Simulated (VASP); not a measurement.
# HoTl3: vacancies and antisites compared, part 4 of 6

Aim: formation energies of the vacancies and antisites of HoTl3, in the two limits of its composition. The start is a cell from a database of measured crystal structures.

VASP 6.6.1, plane waves and PAW; the level of theory is named at each step.

Still holding for the runs below: The data set Ho_3 holds the 4f electrons frozen in the core, so no f bands or f moments appear.

So far. Step 5 (Reference Tl): The run ended after 6 ionic steps, 0.010 eV below its first step, once forces and stress met EDIFFG = -0.02. Step 5 (Reference Tl): Energy at zero smearing: -5.27739 eV.

## (6) The defect cell, 31 atoms, defect Ho vacancy

This step: PBEsol, 4f electrons in the core; plane waves and PAW (Tl, Ho_3) (VASP 6.6.1).

System of this step: Ho7Tl24. The cell holds 31 atoms: 24 Tl and 7 Ho. Cell: a = 9.332 Å, b = 9.332 Å, c = 9.332 Å, α = 90.0°, β = 90.0°, γ = 90.0°. It derives from HoTl3. Nearest the centre at fractional (0.000, 0.000, 0.000): Tl1 at 3.30 Å, Tl3 at 3.30 Å, Tl7 at 3.30 Å, Tl5 at 3.30 Å, Tl13 at 3.30 Å, Tl14 at 3.30 Å, Tl10 at 3.30 Å, Tl9 at 3.30 Å.

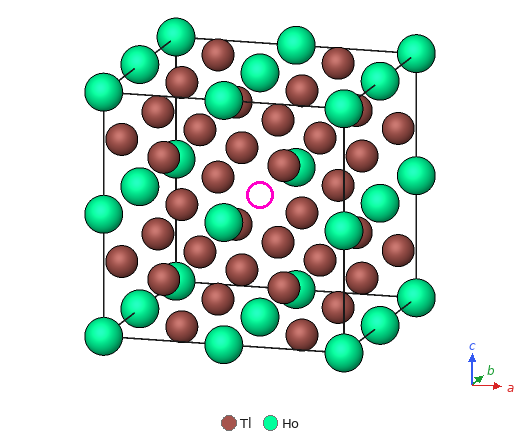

The cell of this step (thallium brown, holmium green). A ring marks the centre wherever it is empty. Some periodic images of atoms are drawn too.

The host is treated as a metal, since its gap is under 0.3 eV or closed. The run keeps 48 symmetry operations, which cuts the number of k-points but bars distortions that break them. The atoms relax at the host's fixed cell.

INCAR

```
SYSTEM = Ho7Tl24
PREC = Normal
ENCUT = 300
EDIFF = 1E-05
NELM = 120
ISMEAR = 1
SIGMA = 0.2
LREAL = Auto
ALGO = Fast
GGA = PS
LORBIT = 11
LWAVE = .FALSE.
LCHARG = .TRUE.
KPAR = 4
NCORE = 2
IBRION = 2
NSW = 50
ISIF = 2
EDIFFG = -0.03
POTIM = 0.4
MAXMIX = 40
ISYM = 2
```

POSCAR

```
Ho7Tl24
1.0
    9.3320000000      0.0000000000      0.0000000000
    0.0000000000      9.3320000000      0.0000000000
    0.0000000000      0.0000000000      9.3320000000
Tl Ho
24 7
Direct
    0.2500000000      0.2500000000      0.0000000000
    0.2500000000      0.2500000000      0.5000000000
    0.2500000000      0.7500000000      0.0000000000
    0.2500000000      0.7500000000      0.5000000000
    0.7500000000      0.2500000000      0.0000000000
    0.7500000000      0.2500000000      0.5000000000
    0.7500000000      0.7500000000      0.0000000000
    0.7500000000      0.7500000000      0.5000000000
    0.2500000000      0.0000000000      0.2500000000
    0.2500000000      0.0000000000      0.7500000000
    0.2500000000      0.5000000000      0.2500000000
    0.2500000000      0.5000000000      0.7500000000
    0.7500000000      0.0000000000      0.2500000000
    0.7500000000      0.0000000000      0.7500000000
    0.7500000000      0.5000000000      0.2500000000
    0.7500000000      0.5000000000      0.7500000000
    0.0000000000      0.2500000000      0.2500000000
    0.0000000000      0.2500000000      0.7500000000
    0.0000000000      0.7500000000      0.2500000000
    0.0000000000      0.7500000000      0.7500000000
    0.5000000000      0.2500000000      0.2500000000
    0.5000000000      0.2500000000      0.7500000000
    0.5000000000      0.7500000000      0.2500000000
    0.5000000000      0.7500000000      0.7500000000
    0.0000000000      0.0000000000      0.5000000000
    0.0000000000      0.5000000000      0.0000000000
    0.0000000000      0.5000000000      0.5000000000
    0.5000000000      0.0000000000      0.0000000000
    0.5000000000      0.0000000000      0.5000000000
    0.5000000000      0.5000000000      0.0000000000
    0.5000000000      0.5000000000      0.5000000000
```

KPOINTS

```
Automatic mesh
0
Monkhorst-Pack
3 3 3
0 0 0
```

The projector-augmented-wave data sets are Tl and Ho_3 (PBE family, release 64).

On the command line:

```sh
> mpirun -np 8 vasp_std
```

Log:

```text
[banner, memory and clock lines left out]
running    8 mpi-ranks, on    1 nodes
 distrk:  each k-point on    2 cores,    4 groups
 distr:  one band on    2 cores,    1 groups

 POSCAR found type information on POSCAR TlHo
 POSCAR found :  2 types and      31 ions
 [... a notice as in an earlier step ...]

 LDA part: xc-table for (Slater+PW92), standard interpolation
 POSCAR, INCAR and KPOINTS ok, starting setup
 FFT: planning ... GRIDC
 FFT: planning ... GRID_SOFT
 FFT: planning ... GRID
 WAVECAR not read
 entering main loop
       N       E                     dE             d eps       ncg     rms          rms(c)
DAV:   1     0.882262302960E+03    0.88226E+03   -0.32554E+04   840   0.861E+02
DAV:   2     0.197112749742E+02   -0.86255E+03   -0.84416E+03  1144   0.345E+02
DAV:   3    -0.984672836151E+02   -0.11818E+03   -0.11514E+03  1176   0.139E+02
DAV:   4    -0.105691951201E+03   -0.72247E+01   -0.69739E+01  1136   0.340E+01
DAV:   5    -0.106171105602E+03   -0.47915E+00   -0.46734E+00  1176   0.960E+00    0.458E+01
RMM:   6    -0.105202672172E+03    0.96843E+00   -0.60659E-01   946   0.346E+00    0.273E+01
RMM:   7    -0.104727417449E+03    0.47525E+00   -0.16860E+00  1003   0.366E+00    0.839E-01
RMM:   8    -0.104738660894E+03   -0.11243E-01   -0.26906E-01  1007   0.159E+00    0.324E-01
RMM:   9    -0.104748184375E+03   -0.95235E-02   -0.10654E-01  1081   0.800E-01    0.196E-01
RMM:  10    -0.104749962901E+03   -0.17785E-02   -0.23294E-02  1050   0.373E-01    0.860E-02
RMM:  11    -0.104751504652E+03   -0.15418E-02   -0.16963E-02  1056   0.219E-01    0.526E-02
RMM:  12    -0.104752097156E+03   -0.59250E-03   -0.60675E-03   963   0.135E-01    0.308E-02
RMM:  13    -0.104752629096E+03   -0.53194E-03   -0.54042E-03   848   0.871E-02    0.115E-02
RMM:  14    -0.104752851254E+03   -0.22216E-03   -0.22684E-03   757   0.771E-02    0.873E-03
RMM:  15    -0.104753061015E+03   -0.20976E-03   -0.20987E-03   693   0.516E-02    0.826E-03
RMM:  16    -0.104753151180E+03   -0.90165E-04   -0.91241E-04   656   0.382E-02    0.999E-03
RMM:  17    -0.104753235757E+03   -0.84577E-04   -0.84696E-04   637   0.298E-02    0.144E-02
RMM:  18    -0.104753274139E+03   -0.38382E-04   -0.38762E-04   579   0.240E-02    0.146E-02
RMM:  19    -0.104753309676E+03   -0.35537E-04   -0.35295E-04   549   0.219E-02    0.218E-02
RMM:  20    -0.104753326499E+03   -0.16823E-04   -0.17622E-04   523   0.176E-02    0.122E-02
RMM:  21    -0.104753341365E+03   -0.14866E-04   -0.14456E-04   504   0.208E-02    0.602E-03
RMM:  22    -0.104753349304E+03   -0.79396E-05   -0.85098E-05   494   0.190E-02
   1 F= -.10475335E+03 E0= -.10476470E+03  d E =-.104753E+03
 curvature:   0.00 expect dE= 0.000E+00 dE for cont linesearch  0.000E+00
 trial: gam= 0.00000 g(F)=  0.427E-01 g(S)=  0.000E+00 ort = 0.000E+00 (trialstep = 0.100E+01)
 search vector abs. value=  0.427E-01
 bond charge predicted
       N       E                     dE             d eps       ncg     rms          rms(c)
DAV:   1    -0.104790082283E+03   -0.36741E-01   -0.23200E-01   800   0.111E+00    0.133E-01
RMM:   2    -0.104792013725E+03   -0.19314E-02   -0.21360E-02   823   0.824E-01    0.423E-01
RMM:   3    -0.104793473284E+03   -0.14596E-02   -0.12747E-02   941   0.214E-01    0.429E-01
RMM:   4    -0.104794922504E+03   -0.14492E-02   -0.54245E-03   941   0.143E-01    0.655E-01
RMM:   5    -0.104794639913E+03    0.28259E-03   -0.11938E-03   888   0.986E-02    0.661E-01
RMM:   6    -0.104794733907E+03   -0.93993E-04   -0.82044E-04   842   0.604E-02    0.669E-01
RMM:   7    -0.104794902159E+03   -0.16825E-03   -0.31174E-04   718   0.498E-02    0.658E-01
RMM:   8    -0.104795264689E+03   -0.36253E-03   -0.36229E-04   761   0.555E-02    0.659E-01
RMM:   9    -0.104796394883E+03   -0.11302E-02   -0.11433E-03   979   0.914E-02    0.654E-01
RMM:  10    -0.104796987593E+03   -0.59271E-03   -0.79411E-04   891   0.641E-02    0.647E-01
RMM:  11    -0.104796848703E+03    0.13889E-03   -0.16816E-04   644   0.513E-02    0.635E-01
RMM:  12    -0.104796751561E+03    0.97142E-04   -0.73216E-05   535   0.392E-02    0.635E-01
RMM:  13    -0.104796773145E+03   -0.21584E-04   -0.49363E-05   495   0.269E-02    0.636E-01
RMM:  14    -0.104795001654E+03    0.17715E-02   -0.84228E-04   987   0.671E-02    0.561E-01
RMM:  15    -0.104795330642E+03   -0.32899E-03   -0.17440E-04   756   0.550E-02    0.518E-01
RMM:  16    -0.104794070376E+03    0.12603E-02   -0.12000E-03   994   0.816E-02    0.369E-01
RMM:  17    -0.104793572759E+03    0.49762E-03   -0.12972E-03   987   0.870E-02    0.281E-01
RMM:  18    -0.104793548623E+03    0.24135E-04   -0.23994E-04   715   0.544E-02    0.255E-01
RMM:  19    -0.104793459080E+03    0.89543E-04   -0.16226E-04   635   0.743E-02    0.239E-01
RMM:  20    -0.104793340677E+03    0.11840E-03   -0.14708E-04   715   0.434E-02    0.214E-01
RMM:  21    -0.104793338367E+03    0.23096E-05   -0.17596E-04   750   0.459E-02    0.180E-01
RMM:  22    -0.104793265315E+03    0.73052E-04   -0.85526E-05   617   0.399E-02    0.162E-01
RMM:  23    -0.104793194909E+03    0.70405E-04   -0.90039E-05   594   0.449E-02    0.142E-01
RMM:  24    -0.104793105881E+03    0.89029E-04   -0.18992E-04   779   0.411E-02    0.109E-01
RMM:  25    -0.104793156215E+03   -0.50334E-04   -0.54326E-05   504   0.397E-02    0.117E-01
RMM:  26    -0.104793098315E+03    0.57900E-04   -0.41330E-05   466   0.429E-02    0.103E-01
RMM:  27    -0.104793032666E+03    0.65649E-04   -0.66375E-05   539   0.267E-02    0.904E-02
RMM:  28    -0.104793011299E+03    0.21367E-04   -0.37289E-05   475   0.437E-02    0.876E-02
RMM:  29    -0.104792919501E+03    0.91798E-04   -0.15119E-04   740   0.331E-02    0.595E-02
RMM:  30    -0.104792909875E+03    0.96265E-05   -0.78318E-05   573   0.456E-02
   2 F= -.10479291E+03 E0= -.10480351E+03  d E =-.395606E-01
[...]
3 F= -.10487193E+03 E0= -.10487944E+03  d E =-.118580E+00
[...]
4 F= -.10484785E+03 E0= -.10484733E+03  d E =-.944995E-01
[...]
5 F= -.10489182E+03 E0= -.10489643E+03  d E =-.138470E+00
[...]
6 F= -.10489213E+03 E0= -.10489636E+03  d E =-.138779E+00
[...]
7 F= -.10489607E+03 E0= -.10490079E+03  d E =-.394183E-02
 trial-energy change:   -0.003942  1 .order   -0.003920   -0.004993   -0.002847
 step:   4.8770(harm=  4.8770)  dis= 0.00962  next Energy=  -104.897938 (dE=-0.581E-02)
 bond charge predicted
       N       E                     dE             d eps       ncg     rms          rms(c)
DAV:   1    -0.104896701732E+03   -0.63685E-03   -0.95565E-02   678   0.775E-01    0.177E-01
RMM:   2    -0.104897677486E+03   -0.97575E-03   -0.96971E-03   782   0.632E-01    0.193E-01
RMM:   3    -0.104897454475E+03    0.22301E-03   -0.68009E-03   949   0.188E-01    0.143E-01
RMM:   4    -0.104897793828E+03   -0.33935E-03   -0.14577E-03   887   0.104E-01    0.140E-01
RMM:   5    -0.104900172243E+03   -0.23784E-02   -0.49887E-03  1081   0.199E-01    0.263E-01
RMM:   6    -0.104900384931E+03   -0.21269E-03   -0.13685E-03   979   0.949E-02    0.284E-01
RMM:   7    -0.104900127711E+03    0.25722E-03   -0.39583E-04   762   0.709E-02    0.278E-01
RMM:   8    -0.104899968243E+03    0.15947E-03   -0.13188E-04   611   0.546E-02    0.274E-01
RMM:   9    -0.104899628345E+03    0.33990E-03   -0.69868E-05   593   0.376E-02    0.272E-01
RMM:  10    -0.104897427533E+03    0.22008E-02   -0.45033E-03  1138   0.180E-01    0.155E-01
RMM:  11    -0.104897496058E+03   -0.68525E-04   -0.13795E-03   992   0.975E-02    0.127E-01
RMM:  12    -0.104897560902E+03   -0.64844E-04   -0.32640E-04   771   0.554E-02    0.115E-01
RMM:  13    -0.104897562045E+03   -0.11428E-05   -0.21718E-04   665   0.593E-02    0.111E-01
RMM:  14    -0.104897569287E+03   -0.72427E-05   -0.79348E-05   549   0.361E-02
   8 F= -.10489757E+03 E0= -.10490248E+03  d E =-.544098E-02
 curvature:  -2.62 expect dE=-0.196E-04 dE for cont linesearch -0.412E-05
 trial: gam= 0.01234 g(F)=  0.748E-05 g(S)=  0.000E+00 ort =-0.635E-04 (trialstep = 0.265E+01)
 search vector abs. value=  0.630E-05
 reached required accuracy - stopping structural energy minimisation
```

The job ended after 92 s (8 MPI ranks of AMD EPYC 9R45, shared host; peak memory 1.8 GiB).

From OUTCAR (step 6):

```text
   k-points           NKPTS =      4   k-points in BZ     NKDIM =      4   number of bands    NBANDS=     83

   NELECT =     135.0000    total number of electrons

 E-fermi :   4.8529

 k-point     1 :       0.0000    0.0000    0.0000
  band No.  band energies     occupation
    ...
     63       4.4471      2.01455
     64       4.4471      2.01455
     65       4.7298      1.85348
     66       4.7298      1.85348
     67       4.7298      1.85348
     68       5.3182     -0.00486
     69       5.3182     -0.00486
     70       5.3182     -0.00486
     71       5.9787     -0.00000
     72       5.9787     -0.00000
    ...

  Total       -1.9110236     -1.9110236     -1.9110236      0.0000000      0.0000000      0.0000000
  in kB       -3.7674930     -3.7674930     -3.7674930      0.0000000      0.0000000      0.0000000
  external PRESSURE =      -3.7674930 kB  Pullay stress =       0.0000000 kB

 POSITION                                       TOTAL-FORCE (eV/Angst)
 -----------------------------------------------------------------------------------
      2.27700      2.27700      0.00000         0.002761      0.002761     -0.000000
      2.32352      2.32352      4.66600         0.000670      0.000670     -0.000000
      2.27700      7.05500      0.00000         0.002761     -0.002761     -0.000000
      2.32352      7.00848      4.66600         0.000670     -0.000670     -0.000000
      7.05500      2.27700      0.00000        -0.002761      0.002761     -0.000000
      7.00848      2.32352      4.66600        -0.000670      0.000670     -0.000000
      7.05500      7.05500      0.00000        -0.002761     -0.002761     -0.000000
      7.00848      7.00848      4.66600        -0.000670     -0.000670     -0.000000
      2.27700      0.00000      2.27700         0.002761     -0.000000      0.002761
      2.27700      0.00000      7.05500         0.002761     -0.000000     -0.002761
      2.32352      4.66600      2.32352         0.000670      0.000000      0.000670
      2.32352      4.66600      7.00848         0.000670     -0.000000     -0.000670
      7.05500      0.00000      2.27700        -0.002761      0.000000      0.002761
      7.05500      0.00000      7.05500        -0.002761      0.000000     -0.002761
      7.00848      4.66600      2.32352        -0.000670      0.000000      0.000670
      7.00848      4.66600      7.00848        -0.000670     -0.000000     -0.000670
      0.00000      2.27700      2.27700         0.000000      0.002761      0.002761
      0.00000      2.27700      7.05500         0.000000      0.002761     -0.002761
      0.00000      7.05500      2.27700         0.000000     -0.002761      0.002761
      0.00000      7.05500      7.05500         0.000000     -0.002761     -0.002761
      4.66600      2.32352      2.32352         0.000000      0.000670      0.000670
      4.66600      2.32352      7.00848         0.000000      0.000670     -0.000670
      4.66600      7.00848      2.32352         0.000000     -0.000670      0.000670
      4.66600      7.00848      7.00848         0.000000     -0.000670     -0.000670
[...]
-----------------------------------------------------------------------------------
    total drift:                               -0.000000      0.000000     -0.000000

  FREE ENERGIE OF THE ION-ELECTRON SYSTEM (eV)
  ---------------------------------------------------
  free  energy   TOTEN  =      -104.8975692873 eV

  energy  without entropy=     -104.9123005021  energy(sigma->0) =     -104.90247969

[... 7 parts as in an earlier step ...]

[... 8 further parts left out ...]
```

This run has no spin polarisation. Its electron count is odd, so without a moment it is a metal by construction.

Step by step:

| step | energy less that of the first step (eV) | largest force (eV/Å) |
| --- | --- | --- |
| 1 | 0.0000 | 0.3035 |
| 2 | -0.0396 | 0.2590 |
| 3 | -0.1186 | 0.1135 |
| 4 | -0.0945 | 0.1757 |
| 5 | -0.1385 | 0.0710 |
| 6 | -0.1388 | 0.0724 |
| 7 | -0.1427 | 0.0405 |
| 8 | -0.1442 | 0.0039 |

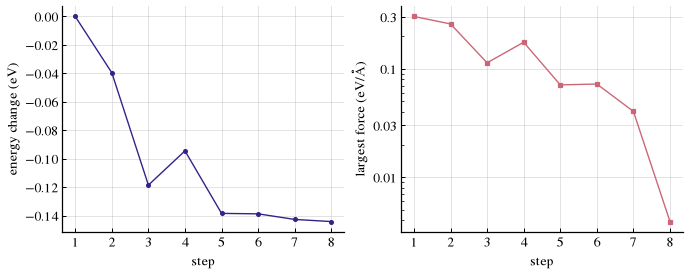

Energy and largest force along the relaxation.

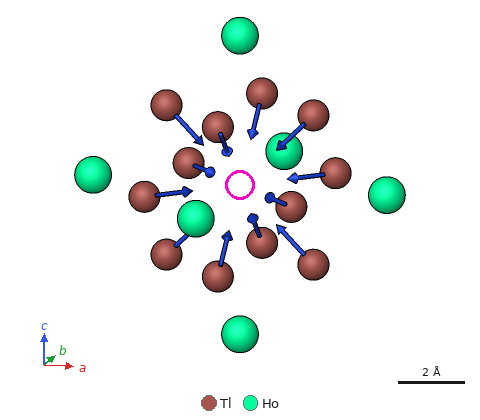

Displacements in the relaxation near the centre, exaggerated; the longest in the cell stands for 0.08 Å. A ring marks the centre wherever it is empty.

The atoms that moved most (Å):

| atom | dx | dy | dz | length |
| --- | --- | --- | --- | --- |
| Tl1 | -0.056 | -0.056 | 0.000 | 0.079 |
| Tl3 | -0.056 | 0.056 | 0.000 | 0.079 |
| Tl7 | 0.056 | 0.056 | 0.000 | 0.079 |
| Tl5 | 0.056 | -0.056 | 0.000 | 0.079 |
| Tl13 | 0.056 | 0.000 | -0.056 | 0.079 |
| Tl14 | 0.056 | 0.000 | 0.056 | 0.079 |
| Tl10 | -0.056 | 0.000 | 0.056 | 0.079 |
| Tl9 | -0.056 | 0.000 | -0.056 | 0.079 |

Final coordinates:

```xyz
31
Lattice="9.3320 0.0000 0.0000 0.0000 9.3320 0.0000 0.0000 0.0000 9.3320" Properties=species:S:1:pos:R:3 pbc="T T T"
Tl    2.2770    2.2770    0.0000
Tl    2.3235    2.3235    4.6660
Tl    2.2770    7.0550    0.0000
Tl    2.3235    7.0085    4.6660
Tl    7.0550    2.2770    0.0000
Tl    7.0085    2.3235    4.6660
Tl    7.0550    7.0550    0.0000
Tl    7.0085    7.0085    4.6660
Tl    2.2770    0.0000    2.2770
Tl    2.2770    0.0000    7.0550
Tl    2.3235    4.6660    2.3235
Tl    2.3235    4.6660    7.0085
Tl    7.0550    0.0000    2.2770
Tl    7.0550    0.0000    7.0550
Tl    7.0085    4.6660    2.3235
Tl    7.0085    4.6660    7.0085
Tl    0.0000    2.2770    2.2770
Tl    0.0000    2.2770    7.0550
Tl    0.0000    7.0550    2.2770
Tl    0.0000    7.0550    7.0550
Tl    4.6660    2.3235    2.3235
Tl    4.6660    2.3235    7.0085
Tl    4.6660    7.0085    2.3235
Tl    4.6660    7.0085    7.0085
Ho    0.0000    0.0000    4.6660
Ho    0.0000    4.6660    0.0000
Ho    0.0000    4.6660    4.6660
Ho    4.6660    0.0000    0.0000
Ho    4.6660    0.0000    4.6660
Ho    4.6660    4.6660    0.0000
Ho    4.6660    4.6660    4.6660
```

This step gave:

```yaml
electronic_cycles: 147
electrons: 135
free_energy_toten: -104.8976 eV
energy_at_zero_smearing: -104.9025 eV
fermi_energy: 4.853 eV
```

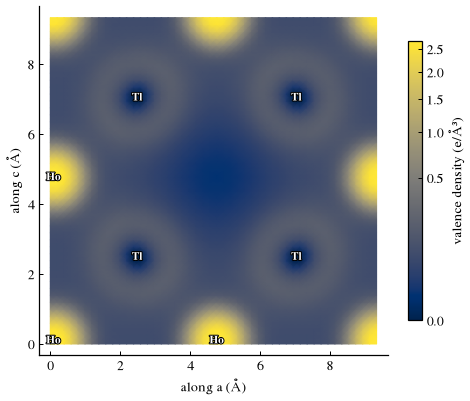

Valence density in the ac plane at fractional y = 0.000, through the centre, with atoms of Tl and Ho within 0.45 Å of it. It is the smooth field of the valence electrons, not physical close to the nuclei. The colour scale is stretched toward low values.

The run ended after 8 ionic steps, 0.144 eV below its first step, once the forces on the free atoms met EDIFFG = -0.03.

The 12 first neighbours (Tl) lie 3.30 Å from the site in the perfect crystal and 3.22 Å on average after the relaxation (-2.4 %).

## (7) This defect's formation energies, 31 atoms, defect vacancy, element Ho

This step: point defect, PBEsol; plane waves and PAW (VASP 6.6.1).

No new run; the numbers come from the runs before.

Numbers from this step:

| Item | Value |
| --- | --- |
| formation energy of the neutral defect | 2.007 eV |
| host formation enthalpy | -0.2809 eV/atom |

Formation energy:

```
formation energy (eV)  largest move (Å)
                2.007           0.07919
```

E_f is E(defect cell) less E(perfect cell), corrected for the atoms exchanged with their references.

References, in eV an atom: Ho -4.942 (crystal P6_3/mmc) and Tl -2.639 (crystal P6_3/mmc). They were run at the supercell's cutoff and functional, without U, and count each element from its own phase.

(Continued in part 5 of 6.)

[Lines on the potential files, build, host, timing and source positions are cut from VASP's logs without a mark.]

[Logs are printed without paths, hosts, clocks, repeated set-up lines and the standing remarks that a program may print on its own settings, such as how far it seeks lower states.]

[Hosts, paths, dates, database ids (printed as entryN), source tags and the programs' standing remarks are cut or masked in the printed files.]

[Runs that stopped without an error message from VASP are left out.]

[In band tables of VASP the shares of atoms and orbitals are scaled to a sum of 1 inside the atoms' spheres.]
